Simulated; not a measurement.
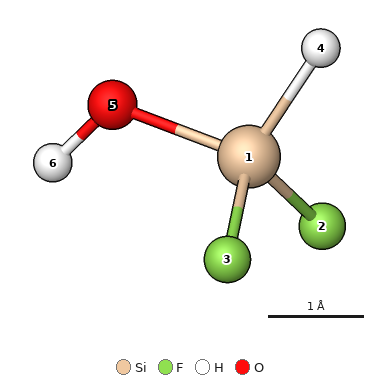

The structure as given in the input (ball-and-stick view, seen at a tilt; atoms are numbered from 1 in the order of the input). Bond lengths as drawn: F–Si 1.58 Å, H–O 0.96 Å, H–Si 1.46 Å and O–Si 1.63 Å.

# SiH2OF2: geometry relaxation

- system: SiH2OF2
- method: RKS PBE0-D4/def2-TZVP

Figures and captions count atoms from 1; the log counts them from 0 in places.

**The input**
```yaml
crystal:
  periodic: [false, false, false]
  atoms:
    - {symbol: Si, position_ang: [-0.325930, 0.764058, -1.035012]}
    - {symbol: F, position_ang: [0.079695, 1.652984, -2.275654]}
    - {symbol: F, position_ang: [-1.431566, 1.575744, -0.253914]}
    - {symbol: H, position_ang: [-0.821965, -0.542174, -1.457717]}
    - {symbol: O, position_ang: [0.978602, 0.529096, -0.081724]}
    - {symbol: H, position_ang: [1.458313, 1.280702, 0.274723]}
basis:
  gaussian: {orbitals: def2-TZVP}
hamiltonian: {xc: pbe0, dispersion: d4}
relax: {f_tol: 0.005, max_steps: 200}
```

Launch command:
```bash
dft run in.yaml --threads 8 --pin off --events-out ev --progress --plain --max-ram 19148MiB
```

**The program's output**
```
Functional definition: PBE0
  name "PBE0"
  cite "Adamo & Barone, J. Chem. Phys. 110, 6158 (1999) doi:10.1063/1.478522"
  cite "Perdew, Burke & Ernzerhof, Phys. Rev. Lett. 77, 3865 (1996) doi:10.1103/PhysRevLett.77.3865"
  parent pbe
  parameter a = 0.25
  parameter kappa = 0.804
  parameter beta = 0.06672455060314922
  exchange = (1 - a)*pbe_x(kappa = kappa, mu = beta*pi^2/3) + a*exact_x
  correlation = pbe_c(beta = beta)
819 factors; their error is unknown
mean field evaluation 1: about -15383.2788 eV, gradient 6.4e1 eV
mean field evaluation 2: about -15375.8401 eV, gradient 9.3e1 eV
mean field evaluation 4: about -15389.0058 eV, gradient 3.8e0 eV
mean field evaluation 8: about -15389.0873 eV, gradient 2.3e-2 eV
mean field -15389.08728270 eV, -565.5385265411 hartree, gradient 1.8e-5 eV, S^2 0.000000; 0 other end points of the search recorded, 0 dependent functions left out
the calculation of the forces begins
reference -15389.08730582 eV, -565.5385273910 hartree; 21, 21 occupied and 121, 121 virtual orbitals, 819 factors
relax step   1: F+E_penalty+E_count = -15389.16187293 eV  Δ(F+E_penalty+E_count) = +0.000e0 eV  max|allowed force component| = 8.377e-1 eV/Å  Δτ_max = 0.0000 Å  (26 SCF iters, accepted)
these checks for a lower state are left out or cut short: starts, cluster_reference, orbital_swaps, neighbouring_geometries, increment
819 factors; their error is unknown
mean field evaluation 16: about -15389.0307 eV, gradient 1.0e0 eV
mean field -15389.09535712 eV, -565.5388232706 hartree, gradient 8.7e-6 eV, S^2 0.000000; 0 other end points of the search recorded, 0 dependent functions left out
the calculation of the forces begins
reference -15389.09538020 eV, -565.5388241189 hartree; 21, 21 occupied and 121, 121 virtual orbitals, 819 factors
relax step   2: F+E_penalty+E_count = -15389.16993007 eV  Δ(F+E_penalty+E_count) = -8.057e-3 eV  max|allowed force component| = 4.838e-1 eV/Å  Δτ_max = 0.0100 Å  (30 SCF iters, accepted)
these checks for a lower state are left out or cut short: starts, cluster_reference, orbital_swaps, neighbouring_geometries, increment
819 factors; their error is unknown
mean field -15389.09901139 eV, -565.5389575627 hartree, gradient 8.6e-6 eV, S^2 0.000000; 0 other end points of the search recorded, 0 dependent functions left out
the calculation of the forces begins
reference -15389.09903443 eV, -565.5389584092 hartree; 21, 21 occupied and 121, 121 virtual orbitals, 819 factors
relax step   3: F+E_penalty+E_count = -15389.17358576 eV  Δ(F+E_penalty+E_count) = -3.656e-3 eV  max|allowed force component| = 4.119e-2 eV/Å  Δτ_max = 0.0104 Å  (30 SCF iters, accepted)
these checks for a lower state are left out or cut short: starts, cluster_reference, orbital_swaps, neighbouring_geometries, increment
819 factors; their error is unknown
mean field evaluation 32: about -15389.0991 eV, gradient 2.0e-1 eV
mean field -15389.09914597 eV, -565.5389625083 hartree, gradient 8.5e-6 eV, S^2 0.000000; 0 other end points of the search recorded, 0 dependent functions left out
the calculation of the forces begins
reference -15389.09916900 eV, -565.5389633548 hartree; 21, 21 occupied and 121, 121 virtual orbitals, 819 factors
relax step   4: F+E_penalty+E_count = -15389.17371954 eV  Δ(F+E_penalty+E_count) = -1.338e-4 eV  max|allowed force component| = 4.164e-2 eV/Å  Δτ_max = 0.0050 Å  (31 SCF iters, accepted)
these checks for a lower state are left out or cut short: starts, cluster_reference, orbital_swaps, neighbouring_geometries, increment
819 factors; their error is unknown
mean field -15389.09926138 eV, -565.5389667497 hartree, gradient 8.5e-6 eV, S^2 0.000000; 0 other end points of the search recorded, 0 dependent functions left out
the calculation of the forces begins
reference -15389.09928442 eV, -565.5389675963 hartree; 21, 21 occupied and 121, 121 virtual orbitals, 819 factors
relax step   5: F+E_penalty+E_count = -15389.17382604 eV  Δ(F+E_penalty+E_count) = -1.065e-4 eV  max|allowed force component| = 5.947e-3 eV/Å  Δτ_max = 0.0056 Å  (32 SCF iters, accepted)
these checks for a lower state are left out or cut short: starts, cluster_reference, orbital_swaps, neighbouring_geometries, increment
819 factors; their error is unknown
mean field -15389.09927325 eV, -565.5389671858 hartree, gradient 1.4e-5 eV, S^2 0.000000; 0 other end points of the search recorded, 0 dependent functions left out
the calculation of the forces begins
reference -15389.09929629 eV, -565.5389680324 hartree; 21, 21 occupied and 121, 121 virtual orbitals, 819 factors
relax step   6: F+E_penalty+E_count = -15389.17384062 eV  Δ(F+E_penalty+E_count) = -1.459e-5 eV  max|allowed force component| = 4.441e-3 eV/Å  Δτ_max = 0.0016 Å  (22 SCF iters, accepted)
819 factors; their error is unknown
mean field evaluation 64: about -15389.0993 eV, gradient 3.2e-4 eV
```

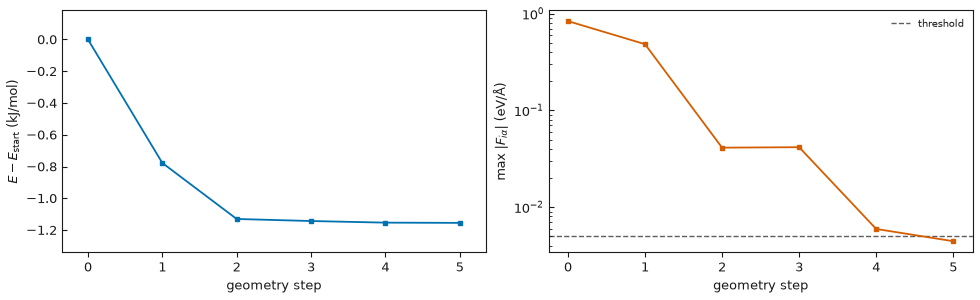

Progress of the relaxation, step by step (the first geometry is step 0 here and step 1 in the log).

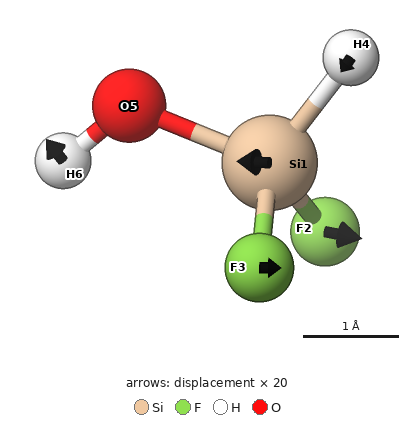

The starting structure with the displacements as black arrows, magnified 20 times (ball-and-stick view, seen at a tilt). The two geometries are laid on each other by the best rigid fit. F2 moves most after the best rigid fit: 0.021 Å. By element the largest moves are F 0.021 Å, Si 0.020 Å, H 0.016 Å, O 0.001 Å. Distances before and after: Si1–O5 1.633 → 1.614 Å, Si1–F2 1.579 → 1.584 Å. The energy falls by 1.15 kJ/mol in 5 geometry steps. The largest force component goes from 0.84 to 0.0044 eV/Å. (Atoms are counted from 1 in the order of the input.)

```
mean field -15389.09927325 eV, -565.5389671858 hartree, gradient 1.4e-5 eV, S^2 0.000000; 1 other end points of the search recorded, 0 dependent functions left out
the calculation of the forces begins
reference -15389.09929629 eV, -565.5389680324 hartree; 21, 21 occupied and 121, 121 virtual orbitals, 819 factors
Total energy: -15389.17386366 eV, -565.5417083328 hartree
Atom 0 at    -0.308651     0.768424    -1.026580 Å, force    -0.000613     0.002840    -0.000005 eV/Å
Atom 1 at     0.062936     1.651840    -2.287923 Å, force    -0.001345    -0.001492     0.000810 eV/Å
Atom 2 at    -1.438926     1.573706    -0.262978 Å, force     0.000994    -0.000320    -0.001293 eV/Å
Atom 3 at    -0.819874    -0.533494    -1.454282 Å, force    -0.000414     0.000313    -0.000141 eV/Å
Atom 4 at     0.978396     0.529749    -0.082477 Å, force     0.004441    -0.000589     0.000286 eV/Å
Atom 5 at     1.463269     1.270185     0.284941 Å, force    -0.003062    -0.000752     0.000342 eV/Å
Dipole moment:     0.204146    -0.000336     0.144210 e Å
```

**Trajectory as extended XYZ (Å, eV, eV/Å), 6 frames, from step=1 to step=6**
```
6
Properties=species:S:1:pos:R:3:forces:R:3 step=1 energy=-15389.16187
Si   -0.3259    0.7641   -1.0350    0.8377  -0.0762   0.5484
F     0.0797    1.6530   -2.2757   -0.0885   0.0660  -0.1935
F    -1.4316    1.5757   -0.2539   -0.2049   0.0518  -0.0011
H    -0.8220   -0.5422   -1.4577   -0.0731  -0.0109  -0.0382
O     0.9786    0.5291   -0.0817   -0.3950   0.0338  -0.2618
H     1.4583    1.2807    0.2747   -0.0762  -0.0645  -0.0537
6
Properties=species:S:1:pos:R:3:forces:R:3 step=2 energy=-15389.16993
Si   -0.3175    0.7669   -1.0304    0.4838  -0.1082   0.3088
F     0.0752    1.6510   -2.2810   -0.0523   0.0537  -0.1033
F    -1.4354    1.5722   -0.2565   -0.1148   0.0535   0.0027
H    -0.8234   -0.5362   -1.4571   -0.0305  -0.0019  -0.0169
O     0.9799    0.5282   -0.0807   -0.2767   0.0104  -0.1865
H     1.4584    1.2783    0.2764   -0.0095  -0.0076  -0.0048
6
Properties=species:S:1:pos:R:3:forces:R:3 step=3 energy=-15389.17359
Si   -0.3083    0.7679   -1.0256   -0.0073  -0.0412  -0.0153
F     0.0693    1.6504   -2.2853   -0.0157   0.0171  -0.0058
F    -1.4374    1.5713   -0.2593   -0.0092   0.0211  -0.0063
H    -0.8227   -0.5320   -1.4559    0.0009  -0.0010  -0.0003
O     0.9784    0.5273   -0.0817    0.0258   0.0333   0.0215
H     1.4579    1.2755    0.2785    0.0054  -0.0293   0.0062
6
Properties=species:S:1:pos:R:3:forces:R:3 step=4 energy=-15389.17372
Si   -0.3089    0.7690   -1.0260   -0.0039  -0.0416  -0.0118
F     0.0672    1.6509   -2.2867   -0.0134   0.0164  -0.0060
F    -1.4389    1.5719   -0.2607   -0.0084   0.0198  -0.0049
H    -0.8207   -0.5325   -1.4545   -0.0022   0.0024  -0.0023
O     0.9777    0.5289   -0.0824    0.0128  -0.0018   0.0113
H     1.4607    1.2722    0.2810    0.0152   0.0049   0.0138
6
Properties=species:S:1:pos:R:3:forces:R:3 step=5 energy=-15389.17383
Si   -0.3085    0.7683   -1.0263    0.0012   0.0011   0.0001
F     0.0632    1.6513   -2.2880   -0.0007   0.0002   0.0036
F    -1.4396    1.5728   -0.2631    0.0040   0.0025  -0.0002
H    -0.8211   -0.5328   -1.4550    0.0059  -0.0008   0.0038
O     0.9788    0.5302   -0.0819   -0.0045  -0.0008  -0.0055
H     1.4643    1.2706    0.2850   -0.0059  -0.0021  -0.0018
6
Properties=species:S:1:pos:R:3:forces:R:3 step=6 energy=-15389.17384
Si   -0.3087    0.7684   -1.0266   -0.0006   0.0028   0.0000
F     0.0629    1.6518   -2.2879   -0.0013  -0.0015   0.0008
F    -1.4389    1.5737   -0.2630    0.0010  -0.0003  -0.0013
H    -0.8199   -0.5335   -1.4543   -0.0004   0.0003  -0.0001
O     0.9784    0.5297   -0.0825    0.0044  -0.0006   0.0003
H     1.4633    1.2702    0.2849   -0.0031  -0.0008   0.0003
```

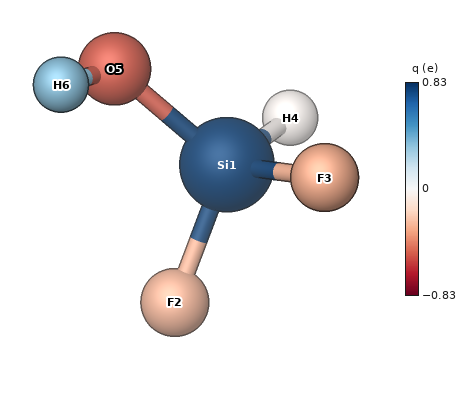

Mulliken charges, as the colour of each atom (ball-and-stick view, seen at a tilt; atoms are numbered from 1 in the order of the input; Mulliken charges depend strongly on the basis). By element: Si +0.79, F −0.29, H −0.03 to +0.34 and O −0.51 e.

**Key numbers**

| quantity | value |
| --- | --- |
| outcome | converged |
| total energy | −15389.1739 eV |
| mean-field energy | −15389.0993 eV |
| dispersion energy | −0.0746 eV |
| SCF solution under orbital rotations | stable |
| largest force (length of the vector) at the end | 0.004 eV/Å |
| dipole moment | 1.20 D |
| hardware | 8 threads of Intel Xeon, 31 GiB of memory available, shared host |
| wall time | 2.7 s (CPU time 16 s) |
| peak memory | 0.47 GiB |
